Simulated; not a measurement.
# CF2 (quintet): one geometry, many settings

What do other methods and options give for CF2 (quintet) at this geometry, and how long do they take?

The runs use an electronic-structure code, Gaussian basis; the settings change from run to run.

25 further runs of the same task are left out: 10 that didn't finish, 15 set aside as unsound or not needed.

### Step 1. What is computed

The geometry is a PBE0/def2-TZVP stationary point (not a proven minimum) of the parent state, kept for this charge and spin.

3 atoms, charge 0, spin multiplicity 5.

Atoms are counted from 1 here; the program's logs count them from 0.

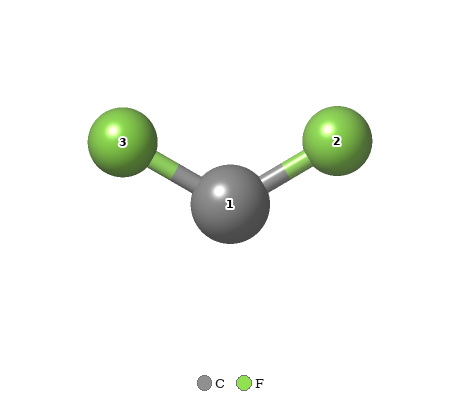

The geometry (carbon grey, fluorine green); atoms are numbered from 1 in the order of the file.

### Step 2. CASSCF(14,9)/cc-pVDZ

File in.yaml:

```yaml
crystal:
  periodic: [false, false, false]
  atoms:
    - {symbol: C, position_ang: [0.000000, -0.500907, 0.000000]}
    - {symbol: F, position_ang: [0.000000, 0.158336, -1.130366]}
    - {symbol: F, position_ang: [0.000000, 0.158336, 1.130366]}
basis:
  gaussian: {orbitals: cc-pVDZ}
magnetization: {spin_polarized: false, initial_magnetization: 4}
correlation: {active_space: {window: {electrons: 14, orbitals: 9}}}
scf: {lower_state_search: off}
```

Command:

```console
$ dft run in.yaml --threads 1 --pin off --events-out ev --progress --plain --max-ram 2393MiB
```

Standard output:

```text
Functional definition: HF
  name "HF"
  cite "Fock, Z. Phys. 61, 126 (1930) doi:10.1007/BF01340294"
  parent pbe
  exchange = exact_x
  correlation = 0
these checks for a lower state are left out or cut short: stability, starts, cluster_reference, orbital_swaps, neighbouring_geometries, increment
391 factors; integrals over basis functions are off by at most 8.5e-4 eV
mean field evaluation 1: about -6422.5141 eV, gradient 1.6e1 eV
mean field evaluation 2: about -6422.5252 eV, gradient 1.6e1 eV
mean field evaluation 4: about -6424.2680 eV, gradient 1.9e0 eV
mean field evaluation 8: about -6424.3126 eV, gradient 2.0e-1 eV
mean field evaluation 16: about -6424.3149 eV, gradient 4.0e-3 eV
mean field evaluation 32: about -6425.3159 eV, gradient 1.9e-6 eV
mean field -6425.31589048 eV, -236.1260037397 hartree, gradient 2.0e-6 eV, S^2 6.000000; 0 other end points of the search recorded, 0 dependent functions left out
reference -6425.31589048 eV, -236.1260037397 hartree; 14, 10 occupied and 28, 32 virtual orbitals, 391 factors
state -6425.42508793 eV, -236.1300166718 hartree
Total energy: -6425.42508793 eV, -236.1300166718 hartree
Checks for a lower state left out: stability, starts, cluster_reference, orbital_swaps, neighbouring_geometries, increment
```

It took 0.36 s on 1 thread of Arm Neoverse V2, shared host.

From the report: 126 determinants; active occupations 2.00, 2.00, 2.00, 2.00, 2.00, 1.00, 1.00, 1.00, 1.00.

### Step 3. CCSD/6-31G

Changes to in.yaml since step 2:

```diff
@@ -7,5 +7,5 @@
 basis:
-  gaussian: {orbitals: cc-pVDZ}
+  gaussian: {orbitals: 6-31G}
 magnetization: {spin_polarized: false, initial_magnetization: 4}
-correlation: {active_space: {window: {electrons: 14, orbitals: 9}}}
-scf: {lower_state_search: off}
+hamiltonian: {xc: {name: r2SCAN}}
+correlation: {method: ccsd, electrons: outside_noble_gas}
```

Launched as before.

Standard output:

```text
Functional definition: r2SCAN
  name "r2SCAN"
  cite "Furness, Kaplan, Ning, Perdew & Sun, J. Phys. Chem. Lett. 11, 8208 (2020) doi:10.1021/acs.jpclett.0c02405"
  cite "Furness, Kaplan, Ning, Perdew & Sun, J. Phys. Chem. Lett. 11, 9248 (2020) doi:10.1021/acs.jpclett.0c03077"
  parent r2scan
  parameter k0 = 0.174
  parameter k1 = 0.065
  parameter a1 = 4.9479
  exchange = r2scan_x(k0 = k0, k1 = k1, a1 = a1)
  correlation = r2scan_c
277 factors; integrals over basis functions are off by at most 1.5e-4 eV
mean field evaluation 1: about -6447.7096 eV, gradient 1.3e1 eV
mean field evaluation 2: about -6447.7041 eV, gradient 1.3e1 eV
mean field evaluation 4: about -6448.4878 eV, gradient 1.8e0 eV
mean field evaluation 8: about -6448.5021 eV, gradient 9.3e-2 eV
mean field evaluation 16: about -6448.5021 eV, gradient 2.2e-5 eV
mean field evaluation 32: about -6448.2141 eV, gradient 1.5e-6 eV
mean field evaluation 64: about -6446.4900 eV, gradient 8.8e0 eV
mean field -6448.50213161 eV, -236.9780823850 hartree, gradient 8.7e-8 eV, S^2 6.000000; 6 other end points of the search recorded, 0 dependent functions left out
mean field evaluation 96: about -6423.5896 eV, gradient 6.8e-4 eV
mean field evaluation 128: about -6423.5473 eV, gradient 6.7e-1 eV
mean field evaluation 160: about -6423.5896 eV, gradient 6.0e-3 eV
3 core orbitals not correlated: weight in the atoms' cores, before any rotation towards them, 1.000 or more for the frozen orbitals, at most 0.000 for the correlated occupied ones
reference -6421.89801168 eV, -236.0003990106 hartree; 11, 7 occupied and 13, 17 virtual orbitals, 277 factors
second order -8.80330514 eV of doubles, -0.59197153 eV of singles
cycle   1  -8.24968741 eV  change    -1.1e0 eV  update   5.9e-2
cycle   2  -8.76510058 eV  change   -5.2e-1 eV  update   3.0e-2
cycle   3  -8.83398659 eV  change   -6.9e-2 eV  update   1.4e-2
cycle   4  -8.85464768 eV  change   -2.1e-2 eV  update   7.1e-3
cycle   5  -8.85492707 eV  change   -2.8e-4 eV  update   3.9e-3
cycle   6  -8.86535214 eV  change   -1.0e-2 eV  update   2.4e-3
cycle   7  -8.86279686 eV  change    2.6e-3 eV  update   1.0e-3
cycle   8  -8.86511191 eV  change   -2.3e-3 eV  update   4.6e-4
cycle   9  -8.86503893 eV  change    7.3e-5 eV  update   2.6e-4
cycle  10  -8.86513009 eV  change   -9.1e-5 eV  update   1.7e-4
cycle  11  -8.86515028 eV  change   -2.0e-5 eV  update   1.0e-4
cycle  12  -8.86507240 eV  change    7.8e-5 eV  update   6.7e-5
cycle  13  -8.86504946 eV  change    2.3e-5 eV  update   3.8e-5
cycle  14  -8.86510591 eV  change   -5.6e-5 eV  update   1.9e-5
cycle  15  -8.86511035 eV  change   -4.4e-6 eV  update   7.4e-6
cycle  16  -8.86510352 eV  change    6.8e-6 eV  update   3.7e-6
WARN: these amplitudes may be one of several solutions (largest doubles amplitude 0.13, level shift 14.16 eV)
Total energy: -6430.76311521 eV, -236.3261855561 hartree
```

Wall time 5 s (1 thread of Arm Neoverse V2, shared host).

From the report: correlation -8.8651 eV; T1 0.014; largest double amplitude 0.13. The orbitals are Kohn-Sham ones, so correlation energy and T1 don't compare with those on Hartree-Fock orbitals. The report flags that the cluster equations may have other roots.

### Step 4. CCSDT(Q)/B/6-31G

File in.yaml:

```yaml
crystal:
  periodic: [false, false, false]
  atoms:
    - {symbol: C, position_ang: [0.000000, -0.500907, 0.000000]}
    - {symbol: F, position_ang: [0.000000, 0.158336, -1.130366]}
    - {symbol: F, position_ang: [0.000000, 0.158336, 1.130366]}
basis:
  gaussian: {orbitals: 6-31G}
magnetization: {spin_polarized: true, initial_magnetization: 4}
hamiltonian: {xc: {name: B3LYP}}
correlation: {method: ccsdt_q_b, electrons: valence, diis_vectors: 4}
```

The command is unchanged.

Standard output:

```text
Functional definition: B3LYP
  name "B3LYP"
  cite "Stephens, Devlin, Chabalowski & Frisch, J. Phys. Chem. 98, 11623 (1994) doi:10.1021/j100096a001"
  cite "Becke, Phys. Rev. A 38, 3098 (1988) doi:10.1103/PhysRevA.38.3098"
  cite "Lee, Yang & Parr, Phys. Rev. B 37, 785 (1988) doi:10.1103/PhysRevB.37.785"
  cite "Vosko, Wilk & Nusair, Can. J. Phys. 58, 1200 (1980) doi:10.1139/p80-159"
  parameter a0 = 0.2
  parameter ax = 0.72
  parameter ac = 0.81
  exchange = (1 - a0 - ax)*slater_x + ax*b88_x + a0*exact_x
  correlation = (1 - ac)*vwn_rpa_c + ac*lyp_c
521 factors; integrals over basis functions are off by at most 2.5e-8 eV
mean field evaluation 1: about -6449.8127 eV, gradient 1.2e1 eV
mean field evaluation 2: about -6449.9421 eV, gradient 1.2e1 eV
mean field evaluation 4: about -6450.9001 eV, gradient 1.7e0 eV
mean field evaluation 8: about -6450.9163 eV, gradient 2.0e-2 eV
mean field evaluation 16: about -6450.9163 eV, gradient 5.8e-6 eV
mean field evaluation 32: about -6450.9161 eV, gradient 8.7e-2 eV
mean field -6450.91629807 eV, -237.0668013661 hartree, gradient 5.8e-6 eV, S^2 6.004910; 4 other end points of the search recorded, 0 dependent functions left out
3 core orbitals not correlated: weight in the atoms' cores, before any rotation towards them, 1.000 or more for the frozen orbitals, at most 0.000 for the correlated occupied ones
reference -6422.17409816 eV, -236.0105450013 hartree; 11, 7 occupied and 13, 17 virtual orbitals, 521 factors
second order -8.61470437 eV of doubles, -0.42342888 eV of singles
cycle   1  -8.01551347 eV  change    -1.0e0 eV  update   6.2e-2
cycle   2  -8.68731007 eV  change   -6.7e-1 eV  update   3.4e-2
cycle   3  -8.80064036 eV  change   -1.1e-1 eV  update   1.8e-2
cycle   4  -8.86597220 eV  change   -6.5e-2 eV  update   1.2e-2
cycle   5  -8.87960902 eV  change   -1.4e-2 eV  update   7.5e-3
cycle   6  -8.89973648 eV  change   -2.0e-2 eV  update   5.4e-3
cycle   7  -8.91828326 eV  change   -1.9e-2 eV  update   4.0e-3
cycle   8  -8.92119108 eV  change   -2.9e-3 eV  update   2.3e-3
cycle   9  -8.91978686 eV  change    1.4e-3 eV  update   1.3e-3
cycle  10  -8.91979811 eV  change   -1.1e-5 eV  update   8.4e-4
cycle  11  -8.91977724 eV  change    2.1e-5 eV  update   6.4e-4
cycle  12  -8.92000842 eV  change   -2.3e-4 eV  update   4.4e-4
cycle  13  -8.91985981 eV  change    1.5e-4 eV  update   2.9e-4
cycle  14  -8.91967879 eV  change    1.8e-4 eV  update   2.0e-4
cycle  15  -8.91954446 eV  change    1.3e-4 eV  update   1.4e-4
cycle  16  -8.91950130 eV  change    4.3e-5 eV  update   1.1e-4
cycle  17  -8.91942886 eV  change    7.2e-5 eV  update   8.3e-5
cycle  18  -8.91932951 eV  change    9.9e-5 eV  update   6.2e-5
cycle  19  -8.91920858 eV  change    1.2e-4 eV  update   4.7e-5
cycle  20  -8.91911541 eV  change    9.3e-5 eV  update   3.8e-5
cycle  21  -8.91904266 eV  change    7.3e-5 eV  update   3.1e-5
cycle  22  -8.91899484 eV  change    4.8e-5 eV  update   2.4e-5
cycle  23  -8.91897528 eV  change    2.0e-5 eV  update   1.7e-5
cycle  24  -8.91895794 eV  change    1.7e-5 eV  update   1.3e-5
cycle  25  -8.91894050 eV  change    1.7e-5 eV  update   9.9e-6
cycle  26  -8.91893352 eV  change    7.0e-6 eV  update   7.4e-6
cycle  27  -8.91893500 eV  change   -1.5e-6 eV  update   5.6e-6
cycle  28  -8.91894189 eV  change   -6.9e-6 eV  update   4.0e-6
cycle  29  -8.91894777 eV  change   -5.9e-6 eV  update   3.2e-6
cycle  30  -8.91895275 eV  change   -5.0e-6 eV  update   2.6e-6
cycle  31  -8.91895558 eV  change   -2.8e-6 eV  update   2.1e-6
cycle  32  -8.91896071 eV  change   -5.1e-6 eV  update   1.8e-6
cycle  33  -8.91896365 eV  change   -2.9e-6 eV  update   1.2e-6
cycle  34  -8.91896631 eV  change   -2.7e-6 eV  update   9.5e-7
cycle  35  -8.91896811 eV  change   -1.8e-6 eV  update   7.3e-7
cycle  36  -8.91896795 eV  change    1.5e-7 eV  update   5.2e-7
perturbative correction -0.05981422 eV, -0.0021981319 hartree
WARN: these amplitudes may be one of several solutions (largest doubles amplitude 0.19, level shift 12.97 eV)
Total energy: -6431.15288033 eV, -236.3405091601 hartree
```

It took 23 s on 1 thread of Arm Neoverse V2, shared host; peak memory 0.43 GiB.

From the report: ⟨S²⟩ of the determinant 6.005 (pure quintet: 6.00); correlation -8.9788 eV; T1 0.011; largest double amplitude 0.19. The orbitals are Kohn-Sham ones, so correlation energy and T1 don't compare with those on Hartree-Fock orbitals. The report flags that the cluster equations may have other roots.

### Step 5. All runs side by side

 † marks a result that the program doubts.

```csv
level,correlated,functions,energy (eV),time
"CASSCF(14,9)/cc-pVDZ",,42,-6425.4251,0.36 s
CCSD/6-31G (on r2SCAN orbitals) †,outside noble gas,27,-6430.7631,5 s
CCSDT(Q)/B/6-31G (on B3LYP orbitals) †,valence,27,-6431.1529,23 s
```

### Step 6. What came out

```
quantity                                         value
    runs                                             3
quickest                  CASSCF(14,9)/cc-pVDZ, 0.36 s
 slowest  CCSDT(Q)/B/6-31G (on B3LYP orbitals) †, 23 s
```

What this shows: Total energies in different bases, with other cores or another treatment of relativity can't be set against each other. CCSDT(Q)/B/6-31G (on B3LYP orbitals) † took 64 times as long as CASSCF(14,9)/cc-pVDZ; the jobs differ in more than the method.
